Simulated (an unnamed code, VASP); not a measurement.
# Cross-check of CaF2 (Fluorite) between VASP and the unnamed code

One calculation is typed for both programs; each brings its own data sets and cutoff. How far apart do they land?

Program: the unnamed code. Level of theory: plane waves, with VASP 6.6.1 beside it; relaxation of cell and atoms at PBEsol and relaxation of cell and atoms at r2SCAN with rVV10. Results are calculated unless marked as measured.

**1. Set-up**

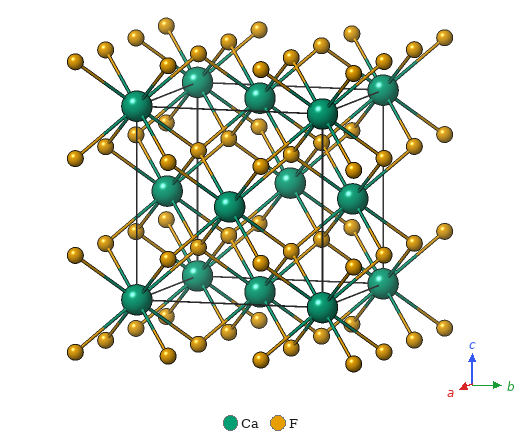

The starting structure, seen slightly off an axis (calcium teal, fluorine orange). This picture shows the conventional cell, with its axes. Some periodic images of atoms are drawn too.

**2. The unnamed code: relaxation of cell and atoms, PBEsol**

The unnamed code runs on its default PAW (the set named soft_2) files.

The relaxed volume is the usual yardstick between codes: its relative difference is about their pressure difference at one cell divided by the bulk modulus.

File input.yaml:

```yaml
crystal:
  lattice:
    - [0.0, 2.731, 2.731]
    - [2.731, 0.0, 2.731]
    - [2.731, 2.731, 0.0]
  atoms:
    - { symbol: Ca, position: [0.0, 0.0, 0.0] }
    - { symbol: F, position: [0.75, 0.75, 0.75] }
    - { symbol: F, position: [0.25, 0.25, 0.25] }
hamiltonian:
  xc: pbesol
  pseudopotentials: { kind: paw }
kpoints:
  mp_grid: { grid: [8, 8, 8] }
scf:
  occupations: { method: gaussian, width: 0.03 }
relax:
  f_tol: 0.01
  max_steps: 60
  cell: { stress_tol: 0.05 }
output:
  forces: true
  stress: true
```

The run is started by

```sh
$ dft run input.yaml --threads 4 --pin off --max-ram 9216MiB --backend cpu --events-out ev --progress --plain --runs-dir out
```

Numbers of over 12 decimals in the logs are rounded to 6 here.

The log of the run:

```text
Engine: dft, aarch64-unknown-linux-gnu
Pseudopotentials: kind: paw
Pseudopotential: Ca, paw, valence charge 10, recommended cutoff 420 eV (normal), Ca.paw
Pseudopotential: F, paw, valence charge 7, recommended cutoff 420 eV (normal), F.paw
Functional definition: PBEsol
  exchange = pbesol_x
  correlation = pbesol_c
Crystal: 3 atoms, lattice volume = 40.738 Å³
Basis set: ecut = 420 eV, 821 PW (Γ), exchange–correlation on 54×54×54 points (8 copies of the dense FFT grid, shifted against one another)
Bands: 16, of which v1, the nominal top of the filled ones, is band 12 counted from 1 (11 counted from 0)
Symmetry: 48 space group operations
Space group: Fm-3m (ITA 225), of the structure as read, at distance tolerance 3.4e-5 Å
k-points: 29 of 512
Non-local potential: Ca, projectors of the file, l = 0: 3, l = 1: 2, l = 2: 2
Non-local potential: F, projectors of the file, l = 0: 2, l = 1: 2, l = 2: 1
PAW form: soft (Blöchl's): semilocal exchange-correlation on the pseudo side does not see the compensation charge
PAW frozen core: Ca, regenerated for the run's functional, and the local potential with it (the file was generated under x = pbe(κ = 0.804, μ = 0.219515), c = pbe(β = 0.066725))
PAW frozen core: F, regenerated for the run's functional, and the local potential with it (the file was generated under x = pbe(κ = 0.804, μ = 0.219515), c = pbe(β = 0.066725))
PAW one-centre angular grid: Ca, 110 points (default); XC on 64 Gauss nodes
PAW one-centre angular grid: F, 110 points (default); XC on 64 Gauss nodes
Initial density: superposition of atomic densities (neutral atoms: chi_scale 0, normalization atom), corrected by the library's trained network
Initial wavefunctions: pseudopotential atomic-orbital guess
Functional: x = pbesol(κ = 0.804, μ = 0.123457), c = pbesol(β = 0.046)
SCF iter   1: F=—  HF=-3400.897150 eV  |F-HF|=—  |Δ(HF+E_count)|=         —  Δρ=1.36e-2  dr2=4.70e-2  ethr=1.77e-3  ⟨swp⟩=7.0  Hψ=2879  notcnv=0
preconditioner: auto → none  [insulator: Δε(μ)=6.947 eV  Ē_g=18.213 eV  σ=0.030 eV  W_gap=1.00  n_scr=14 (ndim 8)  ℏωp=27.3 eV  f_vac=0.118  D(μ)=0.00/eV (n_scr^D=0)  ε∞_Penn≈3.2]
SCF iter   2: F=—  HF=-3400.884399 eV  |F-HF|=—  |Δ(HF+E_count)|=   1.28e-2  Δρ=5.95e-3  dr2=7.89e-3  ethr=1.96e-4  ⟨swp⟩=2.0  Hψ=1128  notcnv=0
SCF iter   3: F=—  HF=-3400.882003 eV  |F-HF|=—  |Δ(HF+E_count)|=   2.40e-3  Δρ=7.64e-4  dr2=1.64e-4  ethr=3.29e-5  ⟨swp⟩=2.0  Hψ=788  notcnv=0
SCF iter   4: F=—  HF=-3400.882025 eV  |F-HF|=—  |Δ(HF+E_count)|=   2.16e-5  Δρ=2.65e-4  dr2=8.20e-6  ethr=6.83e-7  ⟨swp⟩=2.8  Hψ=806  notcnv=0
SCF iter   5: F=—  HF=-3400.881883 eV  |F-HF|=—  |Δ(HF+E_count)|=   1.42e-4  Δρ=4.21e-5  dr2=5.32e-7  ethr=3.42e-8  ⟨swp⟩=2.0  Hψ=725  notcnv=0
SCF iter   6: F=-3400.881883 eV  HF=-3400.881883 eV  |F-HF|=2.24e-9  |Δ(HF+E_count)|=   4.25e-8  Δρ=5.52e-6  dr2=7.44e-9  ethr=4.17e-10  ⟨swp⟩=4.0  Hψ=1562  notcnv=0
SCF 1 converged in 6 iterations: F = -3400.881883 eV  dr2 = 7.44e-9
  greatest PAW one-centre occupation: 0.996 electrons in one spin orbital (limit 2), on the Ca atom at site 0 (counted from 0), in its partial waves of l = 0
relax step   1: F+E_penalty+E_count = -3400.88188330 eV  Δ(F+E_penalty+E_count) = +0.000e0 eV  max|allowed force component| = 5.782e-18 eV/Å  Δτ_max = 0.0000 Å  P = -1.876 GPa  Ω = 40.738 Å³  (6 SCF iters, dr2 threshold 1.00e-7 eV, accepted)
[...]
relax step   2: F+E_penalty+E_count = -3400.88980803 eV  Δ(F+E_penalty+E_count) = -7.925e-3 eV  max|allowed force component| = 3.161e-17 eV/Å  Δτ_max = 0.0000 Å  P = -0.223 GPa  Ω = 39.987 Å³  energy of the carried Pulay correction = +2.952e-3 eV  (6 SCF iters, dr2 threshold 3.00e-7 eV, accepted)
[...]
relax step   3: F+E_penalty+E_count = -3400.89026912 eV  Δ(F+E_penalty+E_count) = -4.611e-4 eV  max|allowed force component| = 4.549e-17 eV/Å  Δτ_max = 0.0000 Å  P = +0.007 GPa  Ω = 39.888 Å³  energy of the carried Pulay correction = +3.346e-3 eV  (4 SCF iters, dr2 threshold 1.24e-7 eV, accepted)
[...]
relax step   4: F+E_penalty+E_count = -3400.88741124 eV  Δ(F+E_penalty+E_count) = +2.858e-3 eV  max|allowed force component| = 4.472e-17 eV/Å  Δτ_max = 0.0000 Å  P = -0.153 GPa  Ω = 39.888 Å³  stress off target by 1.53e-1 GPa  SCF on the basis re-selected at this cell (its energy is not comparable with the rows above)  (6 SCF iters)
[...]
relax step   5: F+E_penalty+E_count = -3400.88770255 eV  Δ(F+E_penalty+E_count) = -2.913e-4 eV  max|allowed force component| = 3.739e-17 eV/Å  Δτ_max = 0.0000 Å  P = -0.003 GPa  Ω = 39.822 Å³  energy of the carried Pulay correction = +2.592e-4 eV  (4 SCF iters, dr2 threshold 5.83e-8 eV, accepted)
[...]
relax step   6: F+E_penalty+E_count = -3400.88735097 eV  Δ(F+E_penalty+E_count) = +3.516e-4 eV  max|allowed force component| = 3.277e-17 eV/Å  Δτ_max = 0.0000 Å  P = -0.012 GPa  Ω = 39.822 Å³  stress off target by 1.15e-2 GPa  SCF on the basis re-selected at this cell (its energy is not comparable with the rows above)  (5 SCF iters)
basis re-selected at this cell: Δ(F+E_penalty+E_count) = +3.516e-4 eV, ΔP = -0.009 GPa vs the last step (what re-selecting the basis moved, of the pressure what is left beyond the Pulay correction that the steps carried, after the strain that the cell walked since its last selection, with what the two solves' SCF thresholds leave and, on support functions, any second-order correction that the steps lacked; it is no m [...]
SCF converged after 5 iterations
Free energy (F): -3400.887351 eV
Harris-Foulkes:  -3400.887351 eV  (|F-HF|=2.09e-11)
Internal energy: -3400.887351 eV  (E = F + TS)
E sigma→0 (E₀):  -3400.887351 eV
Fermi energy:    7.055637 eV
--- Per-component energies (eV) ---
  E_band       = -182.192425
  E_kinetic    = 692.654505
  E_local      = -1766.900413  (includes V_loc(G=0)·N_el)
  E_nonlocal   = 211.945632
  E_hartree    = 626.089413
  E_xc         = -294.796607
  E_vxc        = -375.419805  (∫ρ·V_xc dr)
  E_paw        = -1224.271942  (= ΣΔE_a)
  E_vpaw       = -196.655163  (= ΣTr[D̂ρ^β])
  E_aug_tail   = 0.004047  (compensation charges beyond the density's cutoff)
  E_ewald      = -1645.815666
  E_core_change = 0.203680  (= ΣΔE_core)
  E_smearing   = -0.000000  (= −TS)
  E_closure    = -0.000000  (closes the sum)
  Σ components = -3400.887351   (vs F -3400.887351, Δ=0.00e0)
--- Forces (eV/Å), atoms counted from 1 ---
  atom   1  Ca    -0.00000000    -0.00000000    -0.00000000
  atom   2  F     -0.00000000    -0.00000000    -0.00000000
  atom   3  F      0.00000000     0.00000000     0.00000000
  max |Σ_I F_I| component: 9.25e-18 eV/Å
--- Stress (GPa, compression-positive) ---
       -0.011529       0.000000      -0.000000
        0.000000      -0.011529       0.000000
       -0.000000      -0.000000      -0.011529
  P = ⅓ Tr σ = -0.0115 GPa (-0.115 kbar)
--- Relaxed structure (4 steps of the walk, 4 accepted, 2 SCFs on fresh bases) ---
  F+E_penalty+E_count = -3400.88735097 eV   max|allowed force component| = 3.277e-17 eV/Å   (the final SCF, on the basis selected at the relaxed cell)
  cell:  # Å, volume = 39.8219 Å³
    - [0, 2.710382, 2.710382]
    - [2.710382, 0, 2.710382]
    - [2.710382, 2.710382, 0]
  atoms:
    - { symbol: Ca, position: [0, 0, 0] }
    - { symbol: F, position: [0.75, 0.75, 0.75] }
    - { symbol: F, position: [0.25, 0.25, 0.25] }
```

Run time: 2.6 s. Hardware: 4 threads of Arm Neoverse V1, shared host; peak memory 0.3 GiB; 7.1 s of CPU time.

**3. VASP: relaxation of cell and atoms, PBEsol**

The same cell, functional, mesh and smearing now go to VASP, with its own data sets and cutoff.

Lines of VASP's logs that name or quote its potential files are left out.

File INCAR:

```
SYSTEM = CaF2
PREC = Accurate
ENCUT = 520
EDIFF = 1E-06
NELM = 100
ISMEAR = 0
SIGMA = 0.03
LREAL = .FALSE.
ALGO = Normal
GGA = PS
NBANDS = 18
LORBIT = 11
LWAVE = .FALSE.
LCHARG = .FALSE.
KPAR = 2
IBRION = 2
NSW = 50
ISIF = 3
EDIFFG = -0.01
```

File POSCAR:

```
CaF2
1.0
    0.0000000000      2.7310000000      2.7310000000
    2.7310000000      0.0000000000      2.7310000000
    2.7310000000      2.7310000000      0.0000000000
Ca F
1 2
Direct
    0.0000000000      0.0000000000      0.0000000000
    0.7500000000      0.7500000000      0.7500000000
    0.2500000000      0.2500000000      0.2500000000
```

File KPOINTS:

```
Automatic mesh
0
Gamma
8 8 8
0 0 0
```

The projector-augmented-wave data sets are Ca_sv and F (PBE family, release 64).

The run is started by

```sh
$ mpirun -np 2 vasp_std
```

The log of the run:

```text
[banner, memory and clock lines left out]
running    2 mpi-ranks, on    1 nodes
 distrk:  each k-point on    1 cores,    2 groups
 distr:  one band on    1 cores,    1 groups

 POSCAR found type information on POSCAR CaF
 POSCAR found :  2 types and       3 ions
|                                                                             |
|               ----> ADVICE to this user running VASP <----                  |
|                                                                             |
|     You enforced a specific xc type in the INCAR file but a different       |
|     [... a line on the potential file left out ...]
|     I HOPE YOU KNOW WHAT YOU ARE DOING!                                     |
|                                                                             |

 LDA part: xc-table for (Slater+PW92), standard interpolation
 POSCAR, INCAR and KPOINTS ok, starting setup
 FFT: planning ... GRIDC
 FFT: planning ... GRID_SOFT
 FFT: planning ... GRID
 WAVECAR not read
 entering main loop
       N       E                     dE             d eps       ncg     rms          rms(c)
DAV:   1     0.217005216166E+03    0.21701E+03   -0.13726E+04  1044   0.135E+03
DAV:   2    -0.784293710417E+01   -0.22485E+03   -0.21930E+03  1282   0.359E+02
DAV:   3    -0.186190299504E+02   -0.10776E+02   -0.10733E+02  1158   0.843E+01
DAV:   4    -0.189804703181E+02   -0.36144E+00   -0.36119E+00  1690   0.123E+01
DAV:   5    -0.189839299002E+02   -0.34596E-02   -0.34594E-02  1186   0.127E+00    0.739E+00
DAV:   6    -0.178962329019E+02    0.10877E+01   -0.48915E+00  1092   0.154E+01    0.306E+00
DAV:   7    -0.178847560046E+02    0.11477E-01   -0.13346E-01  1250   0.345E+00    0.166E+00
DAV:   8    -0.178942192240E+02   -0.94632E-02   -0.32326E-02  1296   0.203E+00    0.177E-01
DAV:   9    -0.178974588510E+02   -0.32396E-02   -0.75464E-03  1324   0.603E-01    0.140E-01
DAV:  10    -0.178981279553E+02   -0.66910E-03   -0.15033E-03  1120   0.323E-01    0.163E-02
DAV:  11    -0.178981366763E+02   -0.87210E-05   -0.45447E-05  1444   0.570E-02    0.666E-03
DAV:  12    -0.178981432218E+02   -0.65455E-05   -0.13909E-05  1188   0.255E-02    0.409E-03
DAV:  13    -0.178981429655E+02    0.25632E-06   -0.23030E-06  1182   0.117E-02
   1 F= -.17898143E+02 E0= -.17898143E+02  d E =-.178981E+02
 curvature:   0.00 expect dE= 0.000E+00 dE for cont linesearch  0.000E+00
 trial: gam= 0.00000 g(F)=  0.360E-47 g(S)=  0.796E-02 ort = 0.000E+00 (trialstep = 0.100E+01)
 search vector abs. value=  0.796E-02
 bond charge predicted
       N       E                     dE             d eps       ncg     rms          rms(c)
DAV:   1    -0.179890093904E+02   -0.90866E-01   -0.19296E+00  1204   0.131E+01    0.227E+00
DAV:   2    -0.179105529489E+02    0.78456E-01   -0.34709E-01  1104   0.455E+00    0.581E-01
DAV:   3    -0.179029012886E+02    0.76517E-02   -0.14916E-02  1502   0.141E+00    0.241E-01
DAV:   4    -0.179018539927E+02    0.10473E-02   -0.79616E-03  1600   0.659E-01    0.829E-02
DAV:   5    -0.179018737391E+02   -0.19746E-04   -0.11270E-04  1164   0.100E-01    0.808E-02
DAV:   6    -0.179020964166E+02   -0.22268E-03   -0.28225E-04  1756   0.929E-02    0.412E-02
DAV:   7    -0.179021216469E+02   -0.25230E-04   -0.53587E-05  1400   0.832E-02    0.166E-02
DAV:   8    -0.179021220432E+02   -0.39636E-06   -0.85764E-06  1412   0.277E-02
   2 F= -.17902122E+02 E0= -.17902122E+02  d E =-.397908E-02
 trial-energy change:   -0.003979  1 .order   -0.003732   -0.007959    0.000494
 step:   0.9499(harm=  0.9415)  dis= 0.00000  next Energy=   -17.902134 (dE=-0.399E-02)
 reached required accuracy - stopping structural energy minimisation
```

OUTCAR, selected parts (step 3):

```text
ion  position               nearest neighbor table
   1  0.000  0.000  0.000-   2 2.37   2 2.37   2 2.37   2 2.37   3 2.37   3 2.37   3 2.37   3 2.37

  LATTYP: Found a face centered cubic cell.
 ALAT       =     5.4620000000

 Subroutine GETGRP returns: Found 48 space group operations
 (whereof 48 operations were pure point group operations)

The static configuration has the point symmetry O_h .

 Found     29 irreducible k-points:

   k-points           NKPTS =     29   k-points in BZ     NKDIM =     29   number of bands    NBANDS=     18

   dimension x,y,z NGX =    30 NGY =   30 NGZ =   30
   dimension x,y,z NGXF=    60 NGYF=   60 NGZF=   60

   ENCUT  =  520.0 eV  38.22 Ry    6.18 a.u.   7.18  7.18  7.18*2*pi/ulx,y,z

   NELECT =      24.0000    total number of electrons

 k-points in reciprocal lattice and weights: Automatic mesh
   0.00000000  0.00000000  0.00000000       0.002
   0.12500000  0.00000000  0.00000000       0.016
   0.25000000  0.00000000  0.00000000       0.016
   0.37500000  0.00000000  0.00000000       0.016
   0.50000000  0.00000000  0.00000000       0.008
   0.12500000  0.12500000  0.00000000       0.012
   0.25000000  0.12500000  0.00000000       0.047
   0.37500000  0.12500000  0.00000000       0.047
   0.50000000  0.12500000  0.00000000       0.047
[...]
-0.37500000  0.50000000  0.12500000       0.023
  -0.25000000  0.50000000  0.25000000       0.012

 average (electrostatic) potential at core
       1 -45.4434       2 -76.6859       3 -76.6859

 E-fermi :  -0.7217

 k-point     1 :       0.0000    0.0000    0.0000
  band No.  band energies     occupation
    ...
      8      -3.1860      2.00000
      9      -3.1860      2.00000
     10      -1.2390      2.00000
     11      -1.2390      2.00000
     12      -1.2390      2.00000
     13       6.2284      0.00000
     14       8.2154      0.00000
     15       8.2154      0.00000
     16      10.4015      0.00000
     17      10.4015      0.00000
    ...

 k-point     2 :       0.1250    0.0000    0.0000
  band No.  band energies     occupation
    ...
      8      -3.1121      2.00000
      9      -3.0494      2.00000
     10      -1.4293      2.00000
     11      -1.3138      2.00000
     12      -1.3138      2.00000
     13       6.6361      0.00000
     14       8.2514      0.00000
     15       8.2514      0.00000
     16      10.2439      0.00000
     17      10.3584      0.00000
    ...

 k-point     3 :       0.2500    0.0000    0.0000
  band No.  band energies     occupation
    ...
      8      -2.9187      2.00000
      9      -2.7262      2.00000
     10      -1.8264      2.00000
     11      -1.5033      2.00000
     12      -1.5033      2.00000
     13       7.5544      0.00000
     14       8.3366      0.00000
     15       8.3366      0.00000
     16       9.9865      0.00000
     17      10.2546      0.00000
    ...

  Total        0.0252295      0.0252295      0.0252295     -0.0000000      0.0000000     -0.0000000
  in kB        1.0119568      1.0119568      1.0119568     -0.0000000      0.0000000     -0.0000000
  external PRESSURE =       1.0119568 kB  Pullay stress =       0.0000000 kB

  energy-cutoff  :      520.00
  volume of cell :       39.94
      direct lattice vectors                 reciprocal lattice vectors
    -0.000000000  2.713161958  2.713161958    -0.184286824  0.184286824  0.184286824
     2.713161958 -0.000000000  2.713161958     0.184286824 -0.184286824  0.184286824
     2.713161958  2.713161958  0.000000000     0.184286824  0.184286824 -0.184286824

 POSITION                                       TOTAL-FORCE (eV/Angst)
 -----------------------------------------------------------------------------------
     -0.00000      2.71316      2.71316        -0.000000     -0.000000     -0.000000
      4.06974      4.06974      4.06974         0.000000      0.000000      0.000000
      1.35658      1.35658      1.35658        -0.000000     -0.000000     -0.000000
 -----------------------------------------------------------------------------------
    total drift:                                0.000000      0.000000      0.000000

  FREE ENERGIE OF THE ION-ELECTRON SYSTEM (eV)
  ---------------------------------------------------
  free  energy   TOTEN  =       -17.9021220432 eV

  energy  without entropy=      -17.9021220432  energy(sigma->0) =      -17.90212204

 reached required accuracy - stopping structural energy minimisation

 total charge
# of ion       s       p       d       tot
------------------------------------------
    1        2.023   5.870   0.229   8.122
    2        1.730   4.378   0.000   6.109
    3        1.730   4.378   0.000   6.109
--------------------------------------------------
tot          5.483  14.627   0.229  20.339

[... 3 further parts left out ...]
```

**4. Differences**

Known differences besides the PAW data sets themselves: both relaxations stop at a tolerance, which leaves soft axes loose, and VASP keeps its plane-wave basis; the cutoff is 420 eV in the unnamed code and 520 eV in VASP; the unnamed code makes its cores anew for this functional, VASP keeps those of its PBE data sets; VASP leaves aspherical gradient terms in its spheres out (LASPH is not set), the unnamed code keeps them; the unnamed code adds a Pulay correction to the stress that steers its cell, VASP none. Total energies have different zeros and are not compared.

Both answers:

| quantity | unnamed code | VASP | difference |
| --- | --- | --- | --- |
| volume (Å³) | 39.82 | 39.94 | -0.31 % |
| edge a after relaxation, in the typed setting (Å) | 3.833 | 3.837 | -0.10 % |

The walks stopped with -0.01 GPa left in the unnamed code and 0.10 GPa in VASP; each walk ends within a tolerance, so the volume difference is uncertain by about these residues over the bulk modulus, most in soft cells.

[end of part 1 of 2]

[Lines on the potential files, build, host, timing and source positions are cut from VASP's logs without a mark.]

[Logs are printed without paths, hosts, clocks, repeated set-up lines and the standing remarks that a program may print on its own settings, such as how far it seeks lower states.]

[Hosts, paths, dates, database ids (printed as entryN), source tags and the programs' standing remarks are cut or masked in the printed files.]
